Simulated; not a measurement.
# The hydrogen on a lattice site H_O in SiBi2O5 (Cmc2_1) at charge −1, part 2 of 2

One charge state (−1) of a hydrogen on a lattice site in SiBi2O5 (Cmc2_1), run in a cell of 64 host atoms with 1 O taken out and 1 H put in.

Plane-wave PAW DFT, PBEsol; relaxation and single points of a defect supercell at fixed charge in a uniform background.

So far: The starting structure; Relaxation, PBEsol.

### Step 3. Single point

Level of this step: plane-wave PAW DFT, PBEsol; single point of a charged defect supercell on the structure relaxed with PBEsol.

This run also reports how far each state near the gap is spread.

qm1.point/input.yaml reads:

```yaml
crystal:
  checkpoint: "../qm1.relax.run"
  host: checkpoint
total_charge: -1
basis:
  ecutwfc: 420
  xc_grid: 2
hamiltonian:
  xc: pbesol
kpoints:
  mp_grid: { grid: [1, 1, 1], shift: [0.25, 0.25, 0.25] }
scf:
  occupations: { method: fixed }
  max_iter: 100
output:
  forces: true
  eigenvalues: true
  charged_corrections:
    epsilon: [4.57, 5.22, 5.26]
    static_epsilon: [17.71, 36.94, 38.67]
    defect_position: [0.492498, 0.619727, 0.500303]
  eigenstates: { localisation: true }
  populations: true
  band_densities: [{ bands: [v1, v1] }, { bands: [c1, c1] }]
  write_density: true
  write_potential: true
  volumetric_format: npy
checkpoint:
  read: "../qm1.relax.run"
  write: "../qm1.point.run"
  compress: false
  write_wavefunctions: false
  write_every: 100000
```

On the command line:

```sh
$ dft run input.yaml --threads 4 --pin off --max-ram 6594MiB --backend cpu --events-out ev --progress --plain --runs-dir out
```

Numbers of over 12 decimals in the logs are rounded to 6 here.

What it wrote:

```text
[...]
crystal.checkpoint: the structure is that of <dir>, a `relax` run, at its step 10: its result, under pbesol at a charge of -1 e; 64 atoms read, 0 with a starting moment; crystal.structure_sha256 for this input is
[...]
Crystal: 64 atoms, lattice volume = 885.907 Å³
Basis set: ecut = 420 eV, 17341 PW (Γ), exchange–correlation on 144×150×108 points (8 copies of the dense FFT grid, shifted against one another)
Bands: 318, of which v1, the nominal top of the filled ones, is band 254 counted from 1 (253 counted from 0)
Symmetry: 1 space group operations
[...]
k-points: 1
[...]
Stability of the state it starts from, as read at its close in the unpolarized treatment: not read negative (Ritz values of 1 − χ₀K, real part plus size of imaginary part, from 1.2 to 1.7, by its mixing steps under no symmetry)
[...]
SCF iter   1: F=—  HF=-222738.418242 eV  |F-HF|=—  |Δ(HF+E_count)|=         —  Δρ=3.09e-6  dr2=6.70e-8  ethr=4.17e-11  ⟨swp⟩=3.0  Hψ=776  notcnv=0
[...]
SCF iter   2: F=-222738.418242 eV  HF=-222738.418242 eV  |F-HF|=1.08e-8  |Δ(HF+E_count)|=   1.68e-8  Δρ=1.80e-6  dr2=2.56e-8  ethr=1.32e-11  ⟨swp⟩=8.0  Hψ=1836  notcnv=0
SCF 1 converged in 2 iterations: F = -222738.418242 eV  dr2 = 2.56e-8
[...]
SCF converged after 2 iterations
Free energy (F): -222738.418242 eV
[...]
Internal energy: -222738.418242 eV  (E = F + TS)
E sigma→0 (E₀):  -222738.418242 eV
Fermi energy:    11.397418 eV
[...]
--- Forces (eV/Å), atoms counted from 1 ---
  atom   1  Si     0.00976888    -0.00454755    -0.00036173
  atom   2  Si    -0.01370703     0.00226904     0.00661796
  [... 7 atoms left out ...]
  atom  10  O      0.00246011     0.00289493     0.00297262
  [... 8 atoms left out ...]
  atom  19  Bi     0.00236930     0.00023714     0.00133440
  [... 2 atoms left out ...]
  atom  22  Bi    -0.00594080     0.00259426    -0.00806536
  atom  23  H      0.00550678    -0.00131096     0.00765516
  [... 1 atom left out ...]
  atom  25  O      0.00070661    -0.00255526    -0.00204544
  atom  26  O     -0.00235102     0.00289809     0.00325352
  [... 9 atoms left out ...]
  atom  36  Bi    -0.00632301     0.00030221    -0.01639249
  [... 16 atoms left out ...]
  atom  53  Bi     0.00307912    -0.00313728     0.00121283
  [... 3 atoms left out ...]
  atom  57  O     -0.00059168    -0.00079028    -0.00146506
  [... 5 atoms left out ...]
  atom  63  O      0.00051573     0.00234586    -0.00033438
  [... 1 atom left out ...]
  max |Σ_I F_I| component: 2.73e-5 eV/Å
[...]
F Makov-Payne    = n/a  (the rows are of the electrons' constant alone; dft place-levels tells what screens the charge)
[...]
--- Band table (eV) ---
[...]
--- Löwdin populations: 64 sites ---
  site symbol       q [e]
     0     Si      2.4220
     1     Si      2.4187
  [... 7 atoms left out ...]
     9      O      6.7759
  [... 8 atoms left out ...]
    18     Bi     13.7335
  [... 2 atoms left out ...]
    21     Bi     13.7959
    22      H      1.2096
  [... 1 atom left out ...]
    24      O      6.7718
    25      O      6.7750
  [... 9 atoms left out ...]
    35     Bi     13.6850
  [... 16 atoms left out ...]
    52     Bi     13.7221
  [... 3 atoms left out ...]
    56      O      6.7748
  [... 5 atoms left out ...]
    62      O      6.8431
  [... 1 atom left out ...]
  spilling = 0.007116 (of n_electrons = 508.000000)
--- Band densities, each state counted as filled ---
  window                                       electrons  max residual (eV)  cut levels
  bands: [v1, v1]                               2.000000            9.5e-10           0
  bands: [c1, c1]                               2.000000             3.9e-5           0
```

It took 6.1 s on 4 threads of Intel Xeon 6975P-C (Granite Rapids), shared host; peak memory 1.7 GiB.

States next to the filling edge at the first k-point, on the run's own zero (eigenstates.tsv). The participation number counts the atoms that a state is spread over, of 64; bands count from 0.

```
spin  band  energy (eV)  occupation  participation  largest share on  share
both   248        8.026        2.00           39.4               O15   0.06
both   249        8.049        2.00           37.4               O63   0.05
both   250        8.115        2.00           37.5               O55   0.05
both   251        8.128        2.00           38.8                O9   0.06
both   252        8.191        2.00           40.7               O39   0.05
both   253       11.397        2.00           43.2              Bi19   0.05
both   254       11.683        0.00           18.3              Bi22   0.15
both   255       11.883        0.00           25.0              Bi36   0.12
both   256       12.174        0.00           29.1              Bi53   0.09
both   257       12.429        0.00           43.5              Bi21   0.04
both   258       12.459        0.00           43.7              Bi37   0.05
```

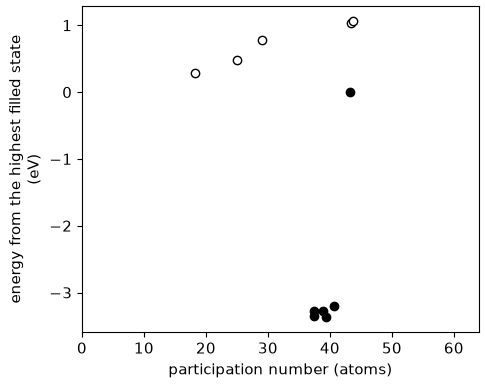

States next to the filling edge at the first k-point: energy against spread. Filled marks are occupied, open marks empty.

Under PBEsol at one point at (¼, ¼, ¼), the highest filled state is spread over 43 of 64 atoms, and the lowest empty one, 0.29 eV above it, is spread over 18 of 64 atoms.

Löwdin populations of the atoms near the centre, and their excess over far atoms of the same element, which can also hold differences between inequivalent host sites (the log counts sites from 0):

| atom | distance from the centre (Å) | electrons | excess |
| --- | --- | --- | --- |
| H23 | 0.16 | 1.210 | - |
| Bi22 | 2.19 | 13.796 | 0.172 |
| Bi36 | 2.34 | 13.685 | 0.061 |
| Bi19 | 2.39 | 13.734 | 0.109 |
| Bi53 | 2.55 | 13.722 | 0.098 |
| O57 | 2.59 | 6.775 | -0.032 |
| O25 | 2.61 | 6.772 | -0.035 |
| O10 | 2.69 | 6.776 | -0.031 |

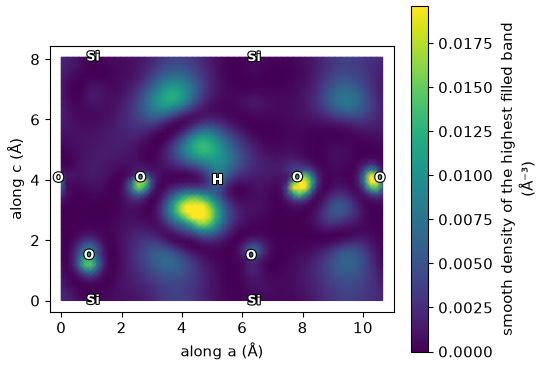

Smooth density of the highest filled band in the ac plane at fractional y = 0.621, through the centre, with atoms of Si and H and O within 0.45 Å of it.

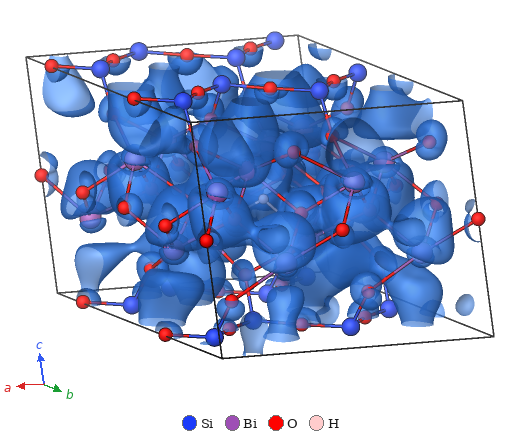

Surface of smooth density of the highest filled band = 0.0026 Å⁻³, which holds about 70 % of the integral of its size.

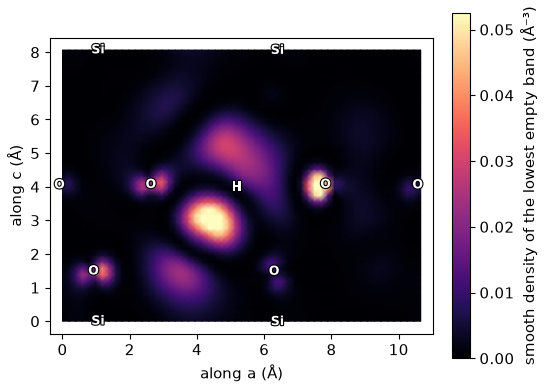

Smooth density of the lowest empty band in the ac plane at fractional y = 0.621, through the centre, with atoms of Si and H and O within 0.45 Å of it.

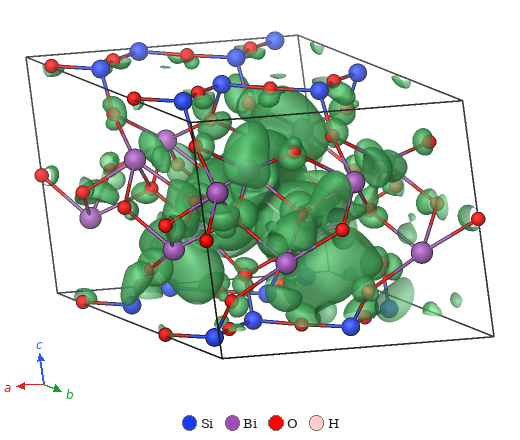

Surface of smooth density of the lowest empty band = 0.0036 Å⁻³, which holds about 70 % of the integral of its size.

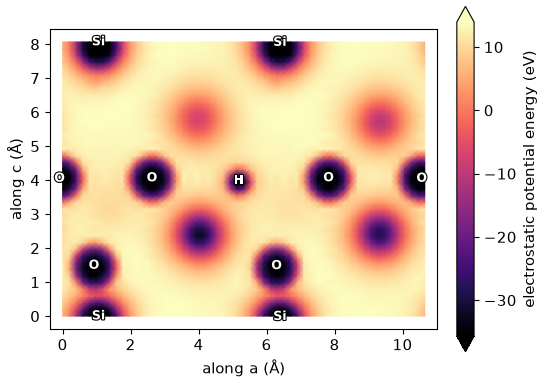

Electrostatic potential energy in the ac plane at fractional y = 0.621, through the centre, with atoms of Si and H and O within 0.45 Å of it. With pseudopotentials it is smooth inside the atoms' cores, unlike the true potential.

From the caveats of place-levels on the PBEsol run of this state at one point at (¼, ¼, ¼), each cut to its opening words:

- charge −1: how wide its charge is, is not read beside other atoms or cores, and a band state would take no correction
- charge −1: a band-filling correction moves a carrier to the host's band edge, which changes its energy by -0.506 eV
- charge −1: its displacements don't fall off away from the defect: farther atoms stand 0.034 Å off the host's places

### Step 4. What came out

```
charge                                                                 : −1
total moment                                                           : none, the run has no spin polarisation
energy gained in the first finished relaxation of this state as set up : 3.49 eV, from the randomly displaced start
largest displacement from the ideal sites                              : 0.16 Å
neighbours of H23                                                      : Bi 2.04, Bi 2.42, Bi 2.48, Bi 2.52, O 2.56, O 2.63, O 2.64 Å
move of H23 off its site                                               : 0.16 Å
highest filled state at the first k-point                              : spread over 43 of 64 atoms
lowest empty state at the first k-point                                : 0.29 eV above it, spread over 18 of 64 atoms
```

At charge −1 the cell relaxes by 3.49 eV from its start (a figure that depends in part on that start) in its first finished relaxation; after the last one (PBEsol) atoms stand up to 0.16 Å from the ideal sites; at the first k-point the highest filled state is spread over 43 of 64 atoms and the lowest empty one lies 0.29 eV above it. place-levels (PBEsol) holds charge −1 at 0 μB, and puts (0/−1) at 2.83 eV (with band filling) above the valence top, with a gap of 2.71 eV. The energy fell by 3.492 eV from the randomly displaced start; against the sites as typed, H23 ends farthest off, by 0.16 Å, once the mean shift is taken out. Under PBEsol at one point at (¼, ¼, ¼), the place-levels run that reads this state adds a band-filling term of -0.51 eV, which it does where it finds carriers beyond a band edge of the host. Filled and empty levels lie under 1 eV apart, and no spin-polarised run was made, so a triplet could lie lower. Limits: one k-point off the zone centre stands for the whole zone; the images are only 8.1 Å apart; PBEsol makes the gap too small and tends to spread out bound carriers; spin–orbit coupling, which can matter with heavy atoms, is left out.

[Logs are printed without paths, hosts, clocks, repeated set-up lines and the standing remarks that a program may print on its own settings, such as how far it seeks lower states.]

[Hosts, paths, dates, database ids (printed as entryN), source tags and the programs' standing remarks are cut or masked in the printed files.]

[A defect's name tells the site on which it was built; relaxed atoms can leave that site.]

[For some hosts the program warned that the k-mesh of the response run may be too coarse for force constants and the static dielectric constant; such warnings are not shown here.]
